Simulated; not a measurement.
**AlN (P6_3mc): F_N, q = +1**

Aim: the structure, spin and electronic states of F_N in AlN (P6_3mc) with charge +1. The model is a cell of 72 host atoms with 1 N taken out and 1 F put in.

Method: plane-wave PAW DFT, r2SCAN; relaxation and single points of a defect supercell at fixed charge in a uniform background.

## (1) The starting structure

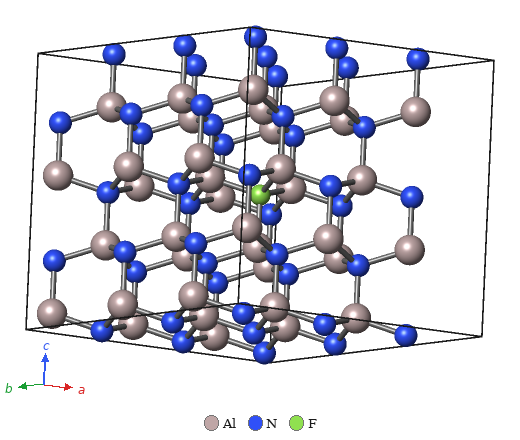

The cell as given, from a free direction (aluminium light grey, nitrogen blue, fluorine green). Some periodic images of atoms are drawn too.

The cell holds 72 atoms: 36 Al, 35 N and 1 F. Its edges and angles: a = 9.320 Å, b = 9.320 Å, c = 9.956 Å, α = 90.0°, β = 90.0°, γ = 120.0°. It derives from AlN (space group P6_3mc). Nearest the centre at fractional (0.556, 0.444, 0.440): F35 at 0.00 Å, Al26 at 1.89 Å, Al58 at 1.89 Å, Al34 at 1.89 Å, Al33 at 1.90 Å, N28 at 3.07 Å, N32 at 3.07 Å, N60 at 3.07 Å. The cell carries charge +1.

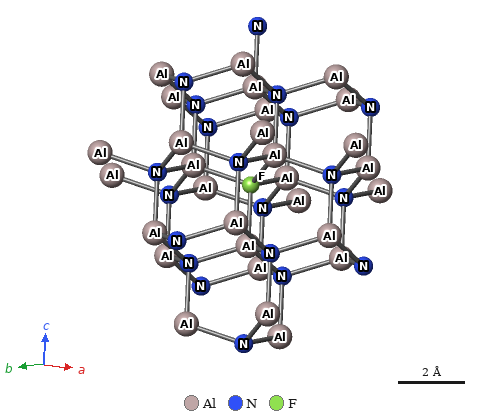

The atoms within 5 Å of the centre.

Coordinates:

```xyz
72
Lattice="9.3196 0.0000 0.0000 -4.6598 8.0710 0.0000 0.0000 0.0000 9.9565" Properties=species:S:1:pos:R:3 pbc="T T T"
Al    1.5533    0.8968    2.4852
Al    0.0000    1.7936    4.9743
N     1.5533    0.8968    4.3848
N     0.0000    1.7936    1.8957
Al    1.5533    0.8968    7.4634
Al    0.0000    1.7936    9.9525
N     1.5533    0.8968    9.3631
N     0.0000    1.7936    6.8739
Al    0.0000    3.5871    2.4852
Al   -1.5533    4.4839    4.9743
N     0.0000    3.5871    4.3848
N    -1.5533    4.4839    1.8957
Al    0.0000    3.5871    7.4634
Al   -1.5533    4.4839    9.9525
N     0.0000    3.5871    9.3631
N    -1.5533    4.4839    6.8739
Al   -1.5533    6.2774    2.4852
Al   -3.1065    7.1742    4.9743
N    -1.5533    6.2774    4.3848
N    -3.1065    7.1742    1.8957
Al   -1.5533    6.2774    7.4634
Al   -3.1065    7.1742    9.9525
N    -1.5533    6.2774    9.3631
N    -3.1065    7.1742    6.8739
Al    4.6598    0.8968    2.4852
Al    3.1065    1.7936    4.9743
N     4.6598    0.8968    4.3848
N     3.1065    1.7936    1.8957
Al    4.6598    0.8968    7.4634
Al    3.1065    1.7936    9.9525
N     4.6598    0.8968    9.3631
N     3.1065    1.7936    6.8739
Al    3.1065    3.5871    2.4852
Al    1.5533    4.4839    4.9743
F     3.1065    3.5871    4.3848
N     1.5533    4.4839    1.8957
Al    3.1065    3.5871    7.4634
Al    1.5533    4.4839    9.9525
N     3.1065    3.5871    9.3631
N     1.5533    4.4839    6.8739
Al    1.5533    6.2774    2.4852
Al    0.0000    7.1742    4.9743
N     1.5533    6.2774    4.3848
N     0.0000    7.1742    1.8957
Al    1.5533    6.2774    7.4634
Al    0.0000    7.1742    9.9525
N     1.5533    6.2774    9.3631
N     0.0000    7.1742    6.8739
Al    7.7663    0.8968    2.4852
Al    6.2130    1.7936    4.9743
N     7.7663    0.8968    4.3848
N     6.2130    1.7936    1.8957
Al    7.7663    0.8968    7.4634
Al    6.2130    1.7936    9.9525
N     7.7663    0.8968    9.3631
N     6.2130    1.7936    6.8739
Al    6.2130    3.5871    2.4852
Al    4.6598    4.4839    4.9743
N     6.2130    3.5871    4.3848
N     4.6598    4.4839    1.8957
Al    6.2130    3.5871    7.4634
Al    4.6598    4.4839    9.9525
N     6.2130    3.5871    9.3631
N     4.6598    4.4839    6.8739
Al    4.6598    6.2774    2.4852
Al    3.1065    7.1742    4.9743
N     4.6598    6.2774    4.3848
N     3.1065    7.1742    1.8957
Al    4.6598    6.2774    7.4634
Al    3.1065    7.1742    9.9525
N     4.6598    6.2774    9.3631
N     3.1065    7.1742    6.8739
```

Known beforehand: the electronic dielectric constant, (4.49, 4.49, 4.72), and the static one, (8.15, 8.15, 9.65), computed on the host (DFPT, PBEsol, on the r2SCAN cell), and a cell off the functional's own equilibrium shifts the ionic part.

The cell's shortest repeat is 9.3 Å.

The total moment is held at 1 μB.

## (2) Relaxing the atoms, r2SCAN

Each atom starts 0.05 Å or so off its site in a random direction: a symmetric start keeps its symmetry, and would miss off-centre moves and Jahn–Teller distortions. Forces are taken at one point at (¼, ¼, ¼). The cell holds 1 electron fewer than the neutral one, with a uniform background that keeps it neutral on the whole. The electron count is odd, so at least one spin is unpaired; this run locks the moment at 1 μB.

The input, qp1_M1.relax/input.yaml:

```yaml
crystal:
  lattice:
    - [9.31956554, 9.0e-08, 0.0]
    - [-4.65978284, 8.07098046, 0.0]
    - [0.0, 0.0, 9.95647772]
  atoms:
    - { symbol: Al, position: [0.22222222, 0.11111111, 0.24960167] }
    - { symbol: Al, position: [0.11111111, 0.22222222, 0.49960167] }
    - { symbol: "N", position: [0.22222222, 0.11111111, 0.44039833] }
    - { symbol: "N", position: [0.11111111, 0.22222222, 0.19039833] }
    - { symbol: Al, position: [0.22222222, 0.11111111, 0.74960167] }
    - { symbol: Al, position: [0.11111111, 0.22222222, 0.99960167] }
    - { symbol: "N", position: [0.22222222, 0.11111111, 0.94039833] }
    - { symbol: "N", position: [0.11111111, 0.22222222, 0.69039833] }
    - { symbol: Al, position: [0.22222222, 0.44444444, 0.24960167] }
    - { symbol: Al, position: [0.11111111, 0.55555556, 0.49960167] }
    - { symbol: "N", position: [0.22222222, 0.44444444, 0.44039833] }
    - { symbol: "N", position: [0.11111111, 0.55555556, 0.19039833] }
    - { symbol: Al, position: [0.22222222, 0.44444444, 0.74960167] }
    - { symbol: Al, position: [0.11111111, 0.55555556, 0.99960167] }
    - { symbol: "N", position: [0.22222222, 0.44444444, 0.94039833] }
    - { symbol: "N", position: [0.11111111, 0.55555556, 0.69039833] }
    - { symbol: Al, position: [0.22222222, 0.77777778, 0.24960167] }
    - { symbol: Al, position: [0.11111111, 0.88888889, 0.49960167] }
    - { symbol: "N", position: [0.22222222, 0.77777778, 0.44039833] }
    - { symbol: "N", position: [0.11111111, 0.88888889, 0.19039833] }
    - { symbol: Al, position: [0.22222222, 0.77777778, 0.74960167] }
    - { symbol: Al, position: [0.11111111, 0.88888889, 0.99960167] }
    - { symbol: "N", position: [0.22222222, 0.77777778, 0.94039833] }
    - { symbol: "N", position: [0.11111111, 0.88888889, 0.69039833] }
    - { symbol: Al, position: [0.55555556, 0.11111111, 0.24960167] }
    - { symbol: Al, position: [0.44444444, 0.22222222, 0.49960167] }
    - { symbol: "N", position: [0.55555556, 0.11111111, 0.44039833] }
    - { symbol: "N", position: [0.44444444, 0.22222222, 0.19039833] }
    - { symbol: Al, position: [0.55555556, 0.11111111, 0.74960167] }
    - { symbol: Al, position: [0.44444444, 0.22222222, 0.99960167] }
    - { symbol: "N", position: [0.55555556, 0.11111111, 0.94039833] }
    - { symbol: "N", position: [0.44444444, 0.22222222, 0.69039833] }
    - { symbol: Al, position: [0.55555556, 0.44444444, 0.24960167] }
    - { symbol: Al, position: [0.44444444, 0.55555556, 0.49960167] }
    - { symbol: F, position: [0.55555556, 0.44444444, 0.44039833] }
    - { symbol: "N", position: [0.44444444, 0.55555556, 0.19039833] }
    - { symbol: Al, position: [0.55555556, 0.44444444, 0.74960167] }
    - { symbol: Al, position: [0.44444444, 0.55555556, 0.99960167] }
    - { symbol: "N", position: [0.55555556, 0.44444444, 0.94039833] }
    - { symbol: "N", position: [0.44444444, 0.55555556, 0.69039833] }
    - { symbol: Al, position: [0.55555556, 0.77777778, 0.24960167] }
    - { symbol: Al, position: [0.44444444, 0.88888889, 0.49960167] }
    - { symbol: "N", position: [0.55555556, 0.77777778, 0.44039833] }
    - { symbol: "N", position: [0.44444444, 0.88888889, 0.19039833] }
    - { symbol: Al, position: [0.55555556, 0.77777778, 0.74960167] }
    - { symbol: Al, position: [0.44444444, 0.88888889, 0.99960167] }
    - { symbol: "N", position: [0.55555556, 0.77777778, 0.94039833] }
    - { symbol: "N", position: [0.44444444, 0.88888889, 0.69039833] }
    - { symbol: Al, position: [0.88888889, 0.11111111, 0.24960167] }
    - { symbol: Al, position: [0.77777778, 0.22222222, 0.49960167] }
    - { symbol: "N", position: [0.88888889, 0.11111111, 0.44039833] }
    - { symbol: "N", position: [0.77777778, 0.22222222, 0.19039833] }
    - { symbol: Al, position: [0.88888889, 0.11111111, 0.74960167] }
    - { symbol: Al, position: [0.77777778, 0.22222222, 0.99960167] }
    - { symbol: "N", position: [0.88888889, 0.11111111, 0.94039833] }
    - { symbol: "N", position: [0.77777778, 0.22222222, 0.69039833] }
    - { symbol: Al, position: [0.88888889, 0.44444444, 0.24960167] }
    - { symbol: Al, position: [0.77777778, 0.55555556, 0.49960167] }
    - { symbol: "N", position: [0.88888889, 0.44444444, 0.44039833] }
    - { symbol: "N", position: [0.77777778, 0.55555556, 0.19039833] }
    - { symbol: Al, position: [0.88888889, 0.44444444, 0.74960167] }
    - { symbol: Al, position: [0.77777778, 0.55555556, 0.99960167] }
    - { symbol: "N", position: [0.88888889, 0.44444444, 0.94039833] }
    - { symbol: "N", position: [0.77777778, 0.55555556, 0.69039833] }
    - { symbol: Al, position: [0.88888889, 0.77777778, 0.24960167] }
    - { symbol: Al, position: [0.77777778, 0.88888889, 0.49960167] }
    - { symbol: "N", position: [0.88888889, 0.77777778, 0.44039833] }
    - { symbol: "N", position: [0.77777778, 0.88888889, 0.19039833] }
    - { symbol: Al, position: [0.88888889, 0.77777778, 0.74960167] }
    - { symbol: Al, position: [0.77777778, 0.88888889, 0.99960167] }
    - { symbol: "N", position: [0.88888889, 0.77777778, 0.94039833] }
    - { symbol: "N", position: [0.77777778, 0.88888889, 0.69039833] }
  host:
    repeats: [3, 3, 2]
    atoms:
      - { symbol: Al, position: [0.66666667, 0.33333333, 0.49920333] }
      - { symbol: Al, position: [0.33333333, 0.66666667, 0.99920333] }
      - { symbol: "N", position: [0.66666667, 0.33333333, 0.88079667] }
      - { symbol: "N", position: [0.33333333, 0.66666667, 0.38079667] }
total_charge: 1
basis:
  ecutwfc: 500
  xc_grid: 2
hamiltonian:
  xc: r2scan
  pseudopotentials: { kind: paw, paw: { folder: soft_1 } }
kpoints:
  mp_grid: { grid: [1, 1, 1], shift: [0.25, 0.25, 0.25] }
magnetization:
  spin_polarized: true
  initial_magnetization: 1
  spin_locking: { lock_magnetization: hard }
scf:
  occupations: { method: fixed }
  max_iter: 80
output:
  forces: true
  charged_corrections:
    epsilon: [4.49, 4.49, 4.72]
    static_epsilon: [8.15, 8.15, 9.65]
    defect_position: [0.555556, 0.444444, 0.440398]
relax:
  f_tol: 0.02
  max_steps: 80
  random_displacement: { amplitude: 0.05, seed: 2815 }
checkpoint:
  write: "../qp1_M1.relax.run"
  compress: false
  write_wavefunctions: true
  write_every: 100000
```

The run is started by

```
> dft run input.yaml --threads 4 --pin off --max-ram 7536MiB --backend cpu --events-out ev --progress --plain --runs-dir out
```

Numbers of over 12 decimals in the logs are rounded to 6 here.

Output:

```text
[... repeated set-up lines and file paths are left out, and long positions are rounded to six places ...]
Warning: This run holds its total moment fixed (magnetization.spin_locking.lock_magnetization: hard) and mixes its density by anderson or broyden (scf.mixing.algorithm, typed or taken by auto). [...]
Engine: dft, aarch64-unknown-linux-gnu
Pseudopotentials: kind: paw
Pseudopotential: Al, paw, valence charge 3, recommended cutoff 500 eV (meta_gga), soft_1/Al.paw
Pseudopotential: N, paw, valence charge 5, recommended cutoff 500 eV (meta_gga), soft_1/N.paw
Pseudopotential: F, paw, valence charge 7, recommended cutoff 500 eV (meta_gga), soft_1/F.paw
Functional definition: r2SCAN
  parameter k0 = 0.174
  parameter k1 = 0.065
  parameter a1 = 4.9479
  exchange = r2scan_x(k0 = k0, k1 = k1, a1 = a1)
  correlation = r2scan_c
Crystal: 72 atoms, lattice volume = 748.907 Å³
Basis set: ecut = 500 eV, 18913 PW (Γ), exchange–correlation on 144×144×150 points (8 copies of the dense FFT grid, shifted against one another)
Bands: 217, of which v1, the nominal top of the filled ones, is band 145 counted from 1 (144 counted from 0)
Symmetry: 1 space group operations
k-points: 1
Non-local potential: Al, projectors of the file, l = 0: 2, l = 1: 2, l = 2: 1
Non-local potential: N, projectors of the file, l = 0: 2, l = 1: 2, l = 2: 1
Non-local potential: F, projectors of the file, l = 0: 2, l = 1: 2, l = 2: 1
PAW form: soft (Blöchl's): semilocal exchange-correlation on the pseudo side does not see the compensation charge
PAW frozen core: Al, regenerated for the run's functional (the file was generated under x = pbe(κ = 0.804, μ = 0.219515), c = pbe(β = 0.066725))
PAW frozen core: N, regenerated for the run's functional (the file was generated under x = pbe(κ = 0.804, μ = 0.219515), c = pbe(β = 0.066725))
PAW frozen core: F, regenerated for the run's functional (the file was generated under x = pbe(κ = 0.804, μ = 0.219515), c = pbe(β = 0.066725))
PAW one-centre angular grid: Al, 302 points (default); XC on 160 Gauss nodes
PAW one-centre angular grid: N, 302 points (default); XC on 160 Gauss nodes
PAW one-centre angular grid: F, 302 points (default); XC on 160 Gauss nodes
Initial density: superposition of atomic densities (chi_scale 0.1, normalization cell, long waves kept (reshape's long-wave potential 0.53 eV rms))
Starting moments: Σ|m| = 1 μB on 72 of 72 sites
Initial wavefunctions: pseudopotential atomic-orbital guess
Functional: x = r2scan, c = r2scan; τ floored in thin density (d = 2e-4 eV/Å³)
SCF iter   1: F=—  HF=-33909.831788 eV  |F-HF|=—  |Δ(HF+E_count)|=         —  Δρ=7.70e-2 (↑7.70e-2 ↓7.70e-2)  dr2=2.41e2  dr2_τ=5.32e0  dr2_m=4.18e-3  M=1.000 μB ∫|m|=1.001 μB  β_m=1.20  ethr=3.10e-3  ⟨swp⟩=4.0  Hψ=1368  notcnv=0  defer=134
preconditioner: auto → Resta (q_TF=auto, 2.328 Å⁻¹)  ε∞=3.3  [insulator: Δε(μ)=0.700 eV  Ē_g=15.350 eV  n_scr=156 (ndim 8)  ℏωp=23.1 eV  f_vac=0.000  ε∞_Penn≈3.3]
spin=Collinear: Resta preconditioning applied to the charge; magnetization (m = ρ↑ − ρ↓) channel mixes plain (no charge-response kernel on spin).
SCF iter   2: F=—  HF=-33860.397433 eV  |F-HF|=—  |Δ(HF+E_count)|=    4.94e1  Δρ=3.63e-2 (↑3.62e-2 ↓3.63e-2)  dr2=5.97e1  dr2_τ=4.88e-1  dr2_m=8.53e-3  M=1.000 μB ∫|m|=1.063 μB  β_m=1.20  ethr=3.10e-3  ⟨swp⟩=4.0  Hψ=989  notcnv=0  defer=138  κ⁻¹=1.0e0(r=1)
SCF iter   3: F=—  HF=-33852.213197 eV  |F-HF|=—  |Δ(HF+E_count)|=    8.18e0  Δρ=1.92e-2 (↑1.92e-2 ↓1.89e-2)  dr2=8.18e0  dr2_τ=8.87e-2  dr2_m=5.65e-3  M=1.000 μB ∫|m|=1.141 μB  β_m=1.20  ethr=3.10e-3  ⟨swp⟩=4.5  Hψ=768  notcnv=0  defer=136  κ⁻¹=6.8e-2(r=2)
SCF iter   4: F=—  HF=-33852.533381 eV  |F-HF|=—  |Δ(HF+E_count)|=   3.20e-1  Δρ=1.26e-2 (↑1.25e-2 ↓1.26e-2)  dr2=2.62e0  dr2_τ=3.46e-2  dr2_m=1.44e-3  M=1.000 μB ∫|m|=1.126 μB  β_m=1.20  ethr=2.83e-3  ⟨swp⟩=4.0  Hψ=617  notcnv=0  defer=138  κ⁻¹=5.6e-3(r=3)
[...]
Magnetization: 1.0000 μB (145.0000 up, 144.0000 down)
Absolute magnetization: 1.0864 μB (∫|ρ↑−ρ↓|, with the PAW one-centre terms)
Spin contamination: 0.0039 ħ² per cell (⟨S²⟩ above its minimum at these occupations)
Per-site moments (μB) at R_I (Å): [(-5.284426955398909e-5, 0.775288), (-2.401106234042823e-5, 0.777239), (0.00828771, 0.764266), [... 69 left out ...]
Free energy (F): -33856.450408 eV
Harris-Foulkes:  -33856.450408 eV  (|F-HF|=3.67e-9)
Internal energy: -33856.450408 eV  (E = F + TS)
E sigma→0 (E₀):  -33856.450408 eV
Fermi energy:    9.607612 (↑ 9.607612, ↓ 6.674778) eV
--- Per-component energies (eV) ---
  E_band       = 364.233415
  E_kinetic    = 5739.749020
  E_local      = -8079.397529  (includes V_loc(G=0)·N_el)
  E_nonlocal   = 1621.434062
  E_hartree    = 3027.686289
  E_xc         = -3475.845297
  E_vxc        = -4261.332287  (∫ρ·V_xc dr)
  E_paw        = -21856.592966  (= ΣΔE_a)
  E_vpaw       = -940.815865  (= ΣTr[D̂ρ^β])
  E_aug_tail   = 0.000713  (compensation charges beyond the density's cutoff)
  E_vtau       = 229.222951  (kinetic-family band-sum trace: ∫τ·v_τ [+ j·A + Jᵃ·Aᵃ] dr)
  E_ewald      = -10830.254648
  E_core_change = -3.230051  (= ΣΔE_core)
  E_smearing   = -0.000000  (= −TS)
  E_closure    = 0.000000  (closes the sum)
  E_deformation_potential = 17.215501  (in the stress; not in F)
  Σ components = -33856.450408   (vs F -33856.450408, Δ=0.00e0)
--- Forces (eV/Å), atoms counted from 1 ---
  atom   1  Al    -0.00003933     0.00012086     0.00088155
  atom   2  Al     0.00064853    -0.00106966    -0.00074211
  [... 23 atoms left out ...]
  atom  26  Al    -0.00198706     0.00222863    -0.00532279
  [... 1 atom left out ...]
  atom  28  N     -0.00035156    -0.00194977    -0.00024608
  [... 3 atoms left out ...]
  atom  32  N     -0.00008001     0.00159984    -0.00058895
  atom  33  Al    -0.00014311     0.00208091    -0.00176080
  atom  34  Al     0.00526865    -0.00117038    -0.00428266
  atom  35  F     -0.00068351    -0.00281197     0.00710753
  [... 4 atoms left out ...]
  atom  40  N      0.00138303    -0.00178493     0.00019681
  [... 17 atoms left out ...]
  atom  58  Al    -0.00881746    -0.00205099    -0.00212899
  [... 1 atom left out ...]
  atom  60  N      0.00311887     0.00155071    -0.00117866
  [... 3 atoms left out ...]
  atom  64  N      0.00004290    -0.00076857     0.00120227
  [... 8 atoms left out ...]
  max |Σ_I F_I| component: 1.21e-2 eV/Å
--- Charged-cell corrections in eV (Makov–Payne, q = +1.000 e, ε = [8.150, 8.150, 9.650]) ---
  F (periodic)     = -33856.450408  (uncorrected; the corrections below are reported, never added to it)
  E_corr1          = +0.262777  (monopole, q²α_M/2ε̄L, of the cell on which ε is isotropic)
  F Makov-Payne    = -33856.187630  (F + E_corr1; no measured alignment; for a localised charge, not one spread in a band: unchecked)
  no potential alignment in this run, which stands beside a crystal: run the host's input off dft write-host-input, and read the two finished runs by dft place-levels (neither reads a slab, a wire or a sheet, whose cell leaves a vacuum)
--- Band table (eV) ---
  k-point 0 ↑: bands = ["-19.9847", "-8.7192", "-8.4288", "-8.4072", [... 209 left out ...] "17.7688", "17.8192", "17.9054", "18.1266"]
  k-point 0 ↓: bands = ["-19.8437", "-8.7076", "-8.4156", "-8.3985", [... 209 left out ...] "17.7862", "17.8337", "17.9370", "18.2037"]
--- Relaxed structure (11 steps of the walk, 11 accepted, 0 SCFs on fresh bases) ---
  F+E_penalty+E_count = -33856.45040769 eV   max|allowed force component| = 8.747e-3 eV/Å
  atoms:
    - { symbol: Al, position: [0.220213, 0.108964, 0.249081] }
    - { symbol: Al, position: [0.109738, 0.221539, 0.500189] }
    [... 23 atoms left out ...]
    - { symbol: Al, position: [0.436082, 0.206442, 0.503650] }
    [... 1 atom left out ...]
    - { symbol: N, position: [0.441832, 0.217038, 0.186016] }
    [... 3 atoms left out ...]
    - { symbol: N, position: [0.446223, 0.224019, 0.690108] }
    - { symbol: Al, position: [0.549967, 0.441021, 0.218951] }
    - { symbol: Al, position: [0.439116, 0.563068, 0.504483] }
    - { symbol: F, position: [0.486922, 0.406619, 0.403974] }
    [... 4 atoms left out ...]
    - { symbol: N, position: [0.446051, 0.555547, 0.691224] }
    [... 17 atoms left out ...]
    - { symbol: Al, position: [0.794130, 0.565176, 0.513028] }
    [... 1 atom left out ...]
    - { symbol: N, position: [0.775635, 0.554198, 0.191129] }
    [... 3 atoms left out ...]
    - { symbol: N, position: [0.786877, 0.560044, 0.700725] }
    [... 8 atoms left out ...]
[key lines of the parts left out:]
SCF converged after 2 iterations
```

The job ended after 5.5 min (4 threads of Arm Neoverse V1, shared host; peak memory 2.7 GiB).

[end of part 1 of 2]

[Logs are printed without paths, hosts, clocks, repeated set-up lines and the standing remarks that a program may print on its own settings, such as how far it seeks lower states.]

[Hosts, paths, dates, database ids (printed as entryN), source tags and the programs' standing remarks are cut or masked in the printed files.]

[A defect's name tells the site on which it was built; relaxed atoms can leave that site.]

[For some hosts the program warned that the k-mesh of the response run may be too coarse for force constants and the static dielectric constant; such warnings are not shown here.]
